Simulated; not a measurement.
# CH5BFGa: a spread of methods and bases

Aim: run CH5BFGa under a spread of inputs, and see what each costs and gives.

Method: the settings change from run to run; program: unnamed code, Gaussian basis.

### Step 1. The molecule

The structure was relaxed beforehand with PBE0-D4 in a triple-zeta def2 set.

9 atoms, charge 0, spin multiplicity 1.

Atoms are counted from 1 here; the program's logs count them from 0.

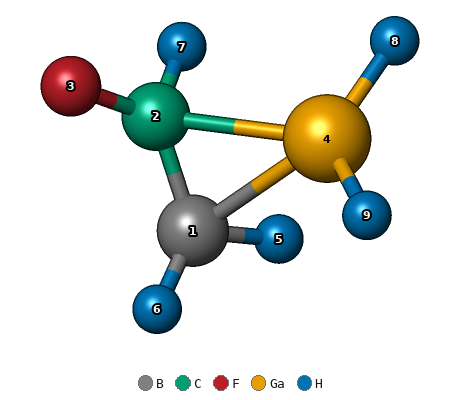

The structure; boron grey, carbon teal, fluorine red, gallium amber, hydrogen blue; atoms are numbered from 1 in the order of the file.

### Step 2. PBE/def2-SVPD

This run has a point charge of 0.50 e beside it, D3(BJ) dispersion.

File in.yaml:

```yaml
crystal:
  periodic: [false, false, false]
  atoms:
    - {symbol: B, position_ang: [-0.386258, 0.926609, 0.477319]}
    - {symbol: C, position_ang: [0.826842, 0.725695, -0.311256]}
    - {symbol: F, position_ang: [2.071871, 0.835751, 0.205240]}
    - {symbol: Ga, position_ang: [-0.328357, -1.206924, -0.106110]}
    - {symbol: H, position_ang: [-1.414618, 0.639956, -0.145904]}
    - {symbol: H, position_ang: [-0.448021, 1.166126, 1.640697]}
    - {symbol: H, position_ang: [0.884079, 0.630910, -1.395901]}
    - {symbol: H, position_ang: [-0.391020, -1.768579, -1.561218]}
    - {symbol: H, position_ang: [-0.725917, -1.995846, 1.180131]}
basis:
  gaussian: {orbitals: def2-SVPD, point_charges: [{charge: 0.50, position_ang: [5.784, -0.222, 0.611]}]}
hamiltonian: {xc: {name: PBE}, dispersion: d3bj}
output: {forces: true}
```

The run is started by

```bash
$ dft run in.yaml --threads 2 --pin off --events-out ev --progress --plain --max-ram 4352MiB
```

The program printed:

```text
Functional definition: PBE
  name "PBE"
  cite "Perdew, Burke & Ernzerhof, Phys. Rev. Lett. 77, 3865 (1996) doi:10.1103/PhysRevLett.77.3865"
  parent pbe
  parameter kappa = 0.804
  parameter beta = 0.06672455060314922
  exchange = pbe_x(kappa = kappa, mu = beta*pi^2/3)
  correlation = pbe_c(beta = beta)
1248 factors; their error is unknown
mean field evaluation 1: about -56859.0829 eV, gradient 5.4e1 eV
mean field evaluation 2: about -56845.3126 eV, gradient 9.0e1 eV
mean field evaluation 4: about -56865.2834 eV, gradient 5.7e0 eV
mean field evaluation 8: about -56865.3823 eV, gradient 2.4e-1 eV
mean field evaluation 16: about -56865.3382 eV, gradient 1.1e-4 eV
mean field -56865.33817076 eV, -2089.7626330649 hartree, gradient 4.7e-5 eV, S^2 0.000000; 0 other end points of the search recorded, 0 dependent functions left out
the calculation of the forces begins
reference -56865.33822002 eV, -2089.7626348752 hartree; 28, 28 occupied and 113, 113 virtual orbitals, 1248 factors
Total energy: -56865.48836919 eV, -2089.7681527554 hartree
Atom 0 at    -0.386258     0.926609     0.477319 Å, force    -0.190904     0.065830     0.098603 eV/Å
Atom 1 at     0.826842     0.725695    -0.311256 Å, force    -0.436399    -0.051756    -0.198536 eV/Å
Atom 2 at     2.071871     0.835751     0.205240 Å, force     1.030826     0.073934     0.380271 eV/Å
Atom 3 at    -0.328357    -1.206924    -0.106110 Å, force    -0.179946    -0.054606    -0.022034 eV/Å
Atom 4 at    -1.414618     0.639956    -0.145904 Å, force    -0.230684    -0.087979    -0.130501 eV/Å
Atom 5 at    -0.448021     1.166126     1.640697 Å, force    -0.032796     0.098820     0.384293 eV/Å
Atom 6 at     0.884079     0.630910    -1.395901 Å, force     0.048564    -0.014093    -0.530759 eV/Å
Atom 7 at    -0.391020    -1.768579    -1.561218 Å, force     0.035982    -0.019822    -0.102090 eV/Å
Atom 8 at    -0.725917    -1.995846     1.180131 Å, force    -0.001935    -0.040085     0.118519 eV/Å
Dipole moment:    -0.286172    -0.229006    -0.216968 e Å
```

It took 2.8 s on 2 threads of Arm Neoverse V1, shared host.

Largest force 1.101 eV/Å, dipole 2.05 D.

### Step 3. rPW86-PBE/def2-mTZVP

Options: D3(BJ) with three-body dispersion.

Changes to in.yaml since step 2:

```diff
@@ -13,4 +13,4 @@
 basis:
-  gaussian: {orbitals: def2-SVPD, point_charges: [{charge: 0.50, position_ang: [5.784, -0.222, 0.611]}]}
-hamiltonian: {xc: {name: PBE}, dispersion: d3bj}
+  gaussian: {orbitals: def2-mTZVP}
+hamiltonian: {xc: {name: rPW86-PBE}, dispersion: d3bjatm}
 output: {forces: true}
```

The command is unchanged.

The program printed:

```text
Functional definition: rPW86-PBE
  name "rPW86-PBE"
  cite "Murray, Lee & Langreth, J. Chem. Theory Comput. 5, 2754 (2009) doi:10.1021/ct900365q"
  cite "Perdew, Burke & Ernzerhof, Phys. Rev. Lett. 77, 3865 (1996) doi:10.1103/PhysRevLett.77.3865"
  parent pbe
  exchange = rpw86_x
  correlation = pbe_c
1096 factors; their error is unknown
mean field evaluation 1: about -56912.1771 eV, gradient 6.6e1 eV
mean field evaluation 2: about -56864.2430 eV, gradient 1.4e2 eV
mean field evaluation 4: about -56919.9085 eV, gradient 1.6e1 eV
mean field evaluation 8: about -56920.6026 eV, gradient 1.5e-1 eV
mean field evaluation 16: about -56920.5671 eV, gradient 2.1e-3 eV
mean field -56920.56707570 eV, -2091.7922578861 hartree, gradient 1.4e-5 eV, S^2 0.000000; 0 other end points of the search recorded, 0 dependent functions left out
the calculation of the forces begins
reference -56920.56719200 eV, -2091.7922621598 hartree; 28, 28 occupied and 80, 80 virtual orbitals, 1096 factors
Total energy: -56920.71836929 eV, -2091.7978178229 hartree
Atom 0 at    -0.386258     0.926609     0.477319 Å, force    -0.270954     0.117758     0.149352 eV/Å
Atom 1 at     0.826842     0.725695    -0.311256 Å, force    -0.731796     0.094421    -0.500622 eV/Å
Atom 2 at     2.071871     0.835751     0.205240 Å, force     1.144830     0.107269     0.448627 eV/Å
Atom 3 at    -0.328357    -1.206924    -0.106110 Å, force    -0.061615    -0.233867     0.037073 eV/Å
Atom 4 at    -1.414618     0.639956    -0.145904 Å, force    -0.035395     0.068910     0.027125 eV/Å
Atom 5 at    -0.448021     1.166126     1.640697 Å, force    -0.010236     0.010641    -0.007519 eV/Å
Atom 6 at     0.884079     0.630910    -1.395901 Å, force     0.034299     0.028148    -0.143481 eV/Å
Atom 7 at    -0.391020    -1.768579    -1.561218 Å, force    -0.012934    -0.070017    -0.170797 eV/Å
Atom 8 at    -0.725917    -1.995846     1.180131 Å, force    -0.056198    -0.123263     0.160241 eV/Å
Dipole moment:    -0.138607    -0.210809    -0.216788 e Å
```

Run time: 4.9 s. Hardware: 2 threads of Arm Neoverse V1, shared host.

Largest force 1.234 eV/Å, dipole 1.60 D.

### Step 4. PBE0-DH/cc-pVDZ

Set apart from the defaults: atoms shaken by 0.08 Å.

File in.yaml:

```yaml
crystal:
  periodic: [false, false, false]
  atoms:
    - {symbol: B, position_ang: [-0.421735, 1.066705, 0.518253]}
    - {symbol: C, position_ang: [0.606964, 0.635994, -0.326624]}
    - {symbol: F, position_ang: [2.136683, 0.877759, 0.139303]}
    - {symbol: Ga, position_ang: [-0.327198, -1.222567, -0.049753]}
    - {symbol: H, position_ang: [-1.489184, 0.684498, -0.148900]}
    - {symbol: H, position_ang: [-0.487423, 1.128621, 1.649957]}
    - {symbol: H, position_ang: [0.813405, 0.608173, -1.518486]}
    - {symbol: H, position_ang: [-0.432036, -1.797134, -1.630796]}
    - {symbol: H, position_ang: [-0.779094, -1.910106, 1.211700]}
basis:
  gaussian: {orbitals: cc-pVDZ}
hamiltonian: {xc: {name: PBE0-DH}}
output: {forces: true}
```

Same command.

The program printed:

```text
Functional definition: PBE0-DH
  name "PBE0-DH"
  cite "Brémond & Adamo, J. Chem. Phys. 135, 024106 (2011) doi:10.1063/1.3604569"
  cite "Perdew, Burke & Ernzerhof, Phys. Rev. Lett. 77, 3865 (1996) doi:10.1103/PhysRevLett.77.3865"
  parameter a = 1/2
  parameter c = 1/8
  exchange = (1 - a)*pbe_x + a*exact_x
  correlation = (1 - c)*pbe_c + c*(mp2_os + mp2_ss)
928 factors; integrals over basis functions are off by at most 1.3e-3 eV
mean field evaluation 1: about -56865.7534 eV, gradient 2.9e1 eV
mean field evaluation 2: about -56866.0091 eV, gradient 2.9e1 eV
mean field evaluation 4: about -56868.0449 eV, gradient 3.8e0 eV
mean field evaluation 8: about -56868.0829 eV, gradient 4.3e-1 eV
mean field evaluation 16: about -56868.0834 eV, gradient 1.0e-4 eV
mean field -56868.08342380 eV, -2089.8635192534 hartree, gradient 5.3e-6 eV, S^2 0.000000; 0 other end points of the search recorded, 0 dependent functions left out
12 core orbitals not correlated: weight in the atoms' cores, before any rotation towards them, 1.000 or more for the frozen orbitals, at most 0.000 for the correlated occupied ones
reference -56868.08344362 eV, -2089.8635199817 hartree; 16, 16 occupied and 66, 66 virtual orbitals, 928 factors
second order -17.63930608 eV of doubles, -0.00000000 eV of singles
the calculation of the forces begins
Total energy: -56870.28835688 eV, -2089.9445490495 hartree
Atom 0 at    -0.421735     1.066705     0.518253 Å, force    -3.254918    -1.022054    -0.986732 eV/Å
Atom 1 at     0.606964     0.635994    -0.326624 Å, force     7.480093     0.824626    -3.730008 eV/Å
Atom 2 at     2.136683     0.877759     0.139303 Å, force    -3.692578    -0.971031    -0.762577 eV/Å
Atom 3 at    -0.327198    -1.222567    -0.049753 Å, force    -0.038034    -0.081085    -2.130640 eV/Å
Atom 4 at    -1.489184     0.684498    -0.148900 Å, force     0.616719     0.514210     0.744722 eV/Å
Atom 5 at    -0.487423     1.128621     1.649957 Å, force     0.019275     0.661586     1.683161 eV/Å
Atom 6 at     0.813405     0.608173    -1.518486 Å, force    -1.073582     0.090266     3.094412 eV/Å
Atom 7 at    -0.432036    -1.797134    -1.630796 Å, force     0.062800     0.334511     1.438095 eV/Å
Atom 8 at    -0.779094    -1.910106     1.211700 Å, force    -0.119775    -0.351028     0.649565 eV/Å
Dipole moment:    -0.418341    -0.267402    -0.102904 e Å
```

Wall time 7 s (2 threads of Arm Neoverse V1, shared host).

Largest force 8.399 eV/Å, dipole 2.44 D.

### Step 5. B97M-V/pcseg-2

Options: charge -1, multiplicity 2.

File in.yaml:

```yaml
crystal:
  periodic: [false, false, false]
  atoms:
    - {symbol: B, position_ang: [-0.386258, 0.926609, 0.477319]}
    - {symbol: C, position_ang: [0.826842, 0.725695, -0.311256]}
    - {symbol: F, position_ang: [2.071871, 0.835751, 0.205240]}
    - {symbol: Ga, position_ang: [-0.328357, -1.206924, -0.106110]}
    - {symbol: H, position_ang: [-1.414618, 0.639956, -0.145904]}
    - {symbol: H, position_ang: [-0.448021, 1.166126, 1.640697]}
    - {symbol: H, position_ang: [0.884079, 0.630910, -1.395901]}
    - {symbol: H, position_ang: [-0.391020, -1.768579, -1.561218]}
    - {symbol: H, position_ang: [-0.725917, -1.995846, 1.180131]}
basis:
  gaussian: {orbitals: pcseg-2}
total_charge: -1
magnetization: {spin_polarized: true, initial_magnetization: 1}
hamiltonian: {xc: {name: B97M-V}}
```

Same command.

The program printed:

```text
Functional definition: B97M-V
  name "B97M-V"
  cite "Mardirossian & Head-Gordon, J. Chem. Phys. 142, 074111 (2015) doi:10.1063/1.4907719"
  cite "Becke, J. Chem. Phys. 107, 8554 (1997) doi:10.1063/1.475007"
  cite "Vydrov & Van Voorhis, J. Chem. Phys. 133, 244103 (2010) doi:10.1063/1.3521275"
  # Of w^i u^j: cxij and so on, Table III.
  parameter cx00 = 1.000
  parameter cx01 = 1.308
  parameter cx02 = 1.901
  parameter cx10 = 0.416
  parameter cx11 = 3.070
  parameter css00 = 1.000
  parameter css02 = -1.855
  parameter css10 = -5.668
  parameter css32 = -20.497
  parameter css42 = -20.364
  parameter cos00 = 1.000
  parameter cos01 = 1.573
  parameter cos03 = -6.298
  parameter cos10 = 2.535
  parameter cos32 = -6.427
  parameter b = 6.0
  parameter c = 0.01
  gx(w, u) = cx00 + cx01*u + cx02*u^2 + (cx10 + cx11*u)*w
  gss(w, u) = css00 + css02*u^2 + css10*w + (css32*w^3 + css42*w^4)*u^2
  gos(w, u) = cos00 + cos01*u + cos03*u^3 + cos10*w + cos32*w^3*u^2
  exchange = spin_sum(e_x_unif_s*gx(b97_w, b97_u_x))
  correlation = spin_sum(e_c_pw_mod_same_spin*gss(b97_w, b97_u_same))
      + integral(e_c_pw_mod_opposite_spin*gos(b97_w_opposite, b97_u_opposite)) + vv10(b, c)
1131 factors; their error is unknown
mean field evaluation 1: about -56871.4917 eV, gradient 4.4e1 eV
mean field evaluation 2: about -56858.0386 eV, gradient 6.9e1 eV
mean field evaluation 4: about -56880.1496 eV, gradient 6.2e0 eV
mean field evaluation 8: about -56880.4336 eV, gradient 2.7e-1 eV
mean field evaluation 16: about -56880.3808 eV, gradient 7.3e-3 eV
mean field -56880.38076297 eV, -2090.3154381324 hartree, gradient 3.0e-5 eV, S^2 0.754031; 1 other end points of the search recorded, 0 dependent functions left out
reference -56880.38084189 eV, -2090.3154410327 hartree; 29, 28 occupied and 174, 175 virtual orbitals, 1131 factors
Total energy: -56880.38084189 eV, -2090.3154410327 hartree
```

Wall time 30 s (2 threads of Arm Neoverse V1, shared host); peak memory 0.47 GiB.

⟨S²⟩ 0.754.

### Step 6. wB97M-V/pcseg-2

Set apart from the defaults: atoms shaken by 0.15 Å, a point charge of 2.00 e beside it.

File in.yaml:

```yaml
crystal:
  periodic: [false, false, false]
  atoms:
    - {symbol: B, position_ang: [-0.425301, 1.127128, 0.477240]}
    - {symbol: C, position_ang: [1.027654, 0.664175, -0.284074]}
    - {symbol: F, position_ang: [2.104806, 0.679314, 0.115665]}
    - {symbol: Ga, position_ang: [-0.637599, -1.145821, -0.048084]}
    - {symbol: H, position_ang: [-1.404955, 0.497998, -0.114476]}
    - {symbol: H, position_ang: [-0.665291, 1.036685, 1.380941]}
    - {symbol: H, position_ang: [0.426336, 0.483757, -1.522002]}
    - {symbol: H, position_ang: [-0.309404, -1.838784, -1.684042]}
    - {symbol: H, position_ang: [-0.370157, -2.057902, 1.072277]}
basis:
  gaussian: {orbitals: pcseg-2, point_charges: [{charge: 2.00, position_ang: [5.873, 0.531, -0.303]}]}
hamiltonian: {xc: {name: wB97M-V}}
output: {forces: true}
```

Same command.

The program printed:

```text
Functional definition: wB97M-V
  name "wB97M-V"
  cite "Mardirossian & Head-Gordon, J. Chem. Phys. 144, 214110 (2016) doi:10.1063/1.4952647"
  cite "Becke, J. Chem. Phys. 107, 8554 (1997) doi:10.1063/1.475007"
  cite "Vydrov & Van Voorhis, J. Chem. Phys. 133, 244103 (2010) doi:10.1063/1.3521275"
  # Of w^i u^j: cxij and so on, Table III.
  parameter omega = 0.3/bohr
  parameter cx = 0.15
  parameter cx01 = 1.007
  parameter cx10 = 0.259
  parameter css00 = 0.443
  parameter css04 = -1.437
  parameter css10 = -4.535
  parameter css20 = -3.390
  parameter css43 = 4.278
  parameter cos00 = 1.000
  parameter cos10 = 1.358
  parameter cos20 = 2.924
  parameter cos21 = -8.812
  parameter cos60 = -1.390
  parameter cos61 = 9.142
  parameter b = 6.0
  parameter c = 0.01
  gx(w, u) = 1 - cx + cx01*u + cx10*w
  gss(w, u) = css00 + css04*u^4 + css10*w + css20*w^2 + css43*w^4*u^3
  gos(w, u) = cos00 + cos10*w + (cos20 + cos21*u)*w^2 + (cos60 + cos61*u)*w^6
  exchange = spin_sum(e_x_unif_sr(omega)*gx(b97_w, b97_u_x)) + cx*exact_x_sr(omega) + exact_x_lr(omega)
  correlation = spin_sum(e_c_pw_mod_same_spin*gss(b97_w, b97_u_same))
      + integral(e_c_pw_mod_opposite_spin*gos(b97_w_opposite, b97_u_opposite)) + vv10(b, c)
1141 factors; their error is unknown
286 factors; integrals over basis functions are off by at most 8.0e-6 eV
mean field evaluation 1: about -56877.6245 eV, gradient 3.6e1 eV
mean field evaluation 2: about -56879.0404 eV, gradient 2.9e1 eV
mean field evaluation 4: about -56880.5196 eV, gradient 2.1e0 eV
mean field evaluation 8: about -56880.5339 eV, gradient 5.9e-2 eV
mean field evaluation 16: about -56880.6751 eV, gradient 8.8e-3 eV
mean field -56880.67513565 eV, -2090.3262561288 hartree, gradient 5.2e-5 eV, S^2 0.000000; 0 other end points of the search recorded, 0 dependent functions left out
the calculation of the forces begins
reference -56880.67520074 eV, -2090.3262585208 hartree; 28, 28 occupied and 175, 175 virtual orbitals, 1141 factors
Total energy: -56880.67520074 eV, -2090.3262585208 hartree
Atom 0 at    -0.425301     1.127128     0.477240 Å, force     6.550647    -2.453484   -12.186251 eV/Å
Atom 1 at     1.027654     0.664175    -0.284074 Å, force   -22.510301     0.435558    -5.410514 eV/Å
Atom 2 at     2.104806     0.679314     0.115665 Å, force    14.237967     0.304207     3.815647 eV/Å
Atom 3 at    -0.637599    -1.145821    -0.048084 Å, force     1.897757     0.064658    -3.165839 eV/Å
Atom 4 at    -1.404955     0.497998    -0.114476 Å, force     0.168498     0.598013    -0.684299 eV/Å
Atom 5 at    -0.665291     1.036685     1.380941 Å, force    -2.539881     0.226270    11.632815 eV/Å
Atom 6 at     0.426336     0.483757    -1.522002 Å, force     3.662956     0.548259     2.734800 eV/Å
Atom 7 at    -0.309404    -1.838784    -1.684042 Å, force    -0.843272     1.003561     1.859590 eV/Å
Atom 8 at    -0.370157    -2.057902     1.072277 Å, force    -0.398730    -0.745074     1.392820 eV/Å
Dipole moment:    -0.695355    -0.132752     0.138482 e Å
```

Run time: 19 s. Hardware: 2 threads of Arm Neoverse V1, shared host; peak memory 0.62 GiB.

Largest force 23.155 eV/Å, dipole 3.46 D.

### Step 7. SVWN5/def2-mTZVPP

Options: a grid of angular degree 23.

File in.yaml:

```yaml
crystal:
  periodic: [false, false, false]
  atoms:
    - {symbol: B, position_ang: [-0.386258, 0.926609, 0.477319]}
    - {symbol: C, position_ang: [0.826842, 0.725695, -0.311256]}
    - {symbol: F, position_ang: [2.071871, 0.835751, 0.205240]}
    - {symbol: Ga, position_ang: [-0.328357, -1.206924, -0.106110]}
    - {symbol: H, position_ang: [-1.414618, 0.639956, -0.145904]}
    - {symbol: H, position_ang: [-0.448021, 1.166126, 1.640697]}
    - {symbol: H, position_ang: [0.884079, 0.630910, -1.395901]}
    - {symbol: H, position_ang: [-0.391020, -1.768579, -1.561218]}
    - {symbol: H, position_ang: [-0.725917, -1.995846, 1.180131]}
basis:
  gaussian: {orbitals: def2-mTZVPP, final_grid: {core_spheres: 8, valence_spheres: 7, degree: 23}}
hamiltonian: {xc: {name: SVWN5}}
output: {forces: true}
```

The command is unchanged.

The program printed:

```text
Functional definition: SVWN5
  name "SVWN5"
  cite "Dirac, Proc. Camb. Phil. Soc. 26, 376 (1930) doi:10.1017/S0305004100016108"
  cite "Slater, Phys. Rev. 81, 385 (1951) doi:10.1103/PhysRev.81.385"
  cite "Vosko, Wilk & Nusair, Can. J. Phys. 58, 1200 (1980) doi:10.1139/p80-159"
  exchange = slater_x
  correlation = vwn5_c
1175 factors; their error is unknown
mean field evaluation 1: about -56764.1451 eV, gradient 6.5e1 eV
mean field evaluation 2: about -56706.4445 eV, gradient 1.4e2 eV
mean field evaluation 4: about -56771.7518 eV, gradient 1.6e1 eV
mean field evaluation 8: about -56772.4215 eV, gradient 1.6e-1 eV
mean field evaluation 16: about -56772.3986 eV, gradient 1.1e-3 eV
mean field -56772.39859907 eV, -2086.3471668019 hartree, gradient 4.7e-5 eV, S^2 0.000000; 0 other end points of the search recorded, 0 dependent functions left out
the calculation of the forces begins
reference -56772.39864136 eV, -2086.3471683562 hartree; 28, 28 occupied and 95, 95 virtual orbitals, 1175 factors
Total energy: -56772.39864136 eV, -2086.3471683562 hartree
Atom 0 at    -0.386258     0.926609     0.477319 Å, force     0.215452    -0.300582    -0.174853 eV/Å
Atom 1 at     0.826842     0.725695    -0.311256 Å, force    -0.079395     0.021040     0.398391 eV/Å
Atom 2 at     2.071871     0.835751     0.205240 Å, force    -0.067693    -0.011504    -0.011179 eV/Å
Atom 3 at    -0.328357    -1.206924    -0.106110 Å, force    -0.048787     0.304837     0.048580 eV/Å
Atom 4 at    -1.414618     0.639956    -0.145904 Å, force    -0.099183    -0.101072    -0.083798 eV/Å
Atom 5 at    -0.448021     1.166126     1.640697 Å, force    -0.003225     0.051400     0.199397 eV/Å
Atom 6 at     0.884079     0.630910    -1.395901 Å, force     0.044439    -0.053167    -0.397811 eV/Å
Atom 7 at    -0.391020    -1.768579    -1.561218 Å, force     0.026980     0.050070     0.052038 eV/Å
Atom 8 at    -0.725917    -1.995846     1.180131 Å, force     0.011411     0.038978    -0.030764 eV/Å
Dipole moment:    -0.157397    -0.240711    -0.218204 e Å
```

Wall time 1 s (2 threads of Arm Neoverse V1, shared host).

Largest force 0.409 eV/Å, dipole 1.73 D.

### Step 8. B2PLYP/STO-3G

This run has a grid of angular degree 47.

Changes to in.yaml since step 7:

```diff
@@ -13,4 +13,4 @@
 basis:
-  gaussian: {orbitals: def2-mTZVPP, final_grid: {core_spheres: 8, valence_spheres: 7, degree: 23}}
-hamiltonian: {xc: {name: SVWN5}}
+  gaussian: {orbitals: STO-3G, final_grid: {core_spheres: 20, valence_spheres: 16, degree: 47}}
+hamiltonian: {xc: {name: B2PLYP}}
 output: {forces: true}
```

The command is unchanged.

The program printed:

```text
Functional definition: B2PLYP
  name "B2PLYP"
  cite "Grimme, J. Chem. Phys. 124, 034108 (2006) doi:10.1063/1.2148954"
  cite "Becke, Phys. Rev. A 38, 3098 (1988) doi:10.1103/PhysRevA.38.3098"
  cite "Lee, Yang & Parr, Phys. Rev. B 37, 785 (1988) doi:10.1103/PhysRevB.37.785"
  parameter a = 0.53
  parameter c = 0.27
  exchange = (1 - a)*b88_x + a*exact_x
  correlation = (1 - c)*lyp_c + c*(mp2_os + mp2_ss)
458 factors; integrals over basis functions are off by at most 7.6e-5 eV
mean field evaluation 1: about -55974.6937 eV, gradient 3.4e2 eV
mean field evaluation 2: about -55974.7812 eV, gradient 3.4e2 eV
mean field evaluation 4: about -55324.4761 eV, gradient 4.1e2 eV
mean field evaluation 8: about -56193.3553 eV, gradient 4.3e0 eV
mean field evaluation 16: about -56193.5498 eV, gradient 2.2e-1 eV
mean field evaluation 32: about -56193.5532 eV, gradient 2.1e-4 eV
mean field evaluation 64: about -56193.5522 eV, gradient 4.5e-1 eV
mean field evaluation 96: about -56166.6593 eV, gradient 7.5e1 eV
mean field evaluation 128: about -56192.3357 eV, gradient 1.0e1 eV
mean field -56193.55322069 eV, -2065.0749915019 hartree, gradient 9.3e-6 eV, S^2 0.000000; 6 other end points of the search recorded, 0 dependent functions left out; unrestricted orbitals would lower it
12 core orbitals not correlated: weight in the atoms' cores, before any rotation towards them, 1.000 or more for the frozen orbitals, at most 0.000 for the correlated occupied ones
reference -56193.55334490 eV, -2065.0749960664 hartree; 16, 16 occupied and 10, 10 virtual orbitals, 458 factors
second order -7.66151825 eV of doubles, -0.00000000 eV of singles
the calculation of the forces begins
Total energy: -56195.62195482 eV, -2065.1510160792 hartree
Atom 0 at    -0.386258     0.926609     0.477319 Å, force    -2.185931    -1.816252     0.985860 eV/Å
Atom 1 at     0.826842     0.725695    -0.311256 Å, force     0.512570    -1.114095    -0.501986 eV/Å
Atom 2 at     2.071871     0.835751     0.205240 Å, force     1.286941     0.256985     0.537067 eV/Å
Atom 3 at    -0.328357    -1.206924    -0.106110 Å, force    -0.193605    -0.726876     0.648997 eV/Å
Atom 4 at    -1.414618     0.639956    -0.145904 Å, force     0.352305     0.553401     0.100127 eV/Å
Atom 5 at    -0.448021     1.166126     1.640697 Å, force     0.007381     0.047293    -0.885687 eV/Å
Atom 6 at     0.884079     0.630910    -1.395901 Å, force    -0.245386     0.450916    -0.990963 eV/Å
Atom 7 at    -0.391020    -1.768579    -1.561218 Å, force    -0.108610     1.013935     2.469110 eV/Å
Atom 8 at    -0.725917    -1.995846     1.180131 Å, force     0.574335     1.334693    -2.362525 eV/Å
Dipole moment:    -0.016035    -0.185892    -0.246249 e Å
```

It took 9 s on 2 threads of Arm Neoverse V1, shared host.

Largest force 3.008 eV/Å, dipole 1.48 D.

(Part 1 of 2 ends here.)
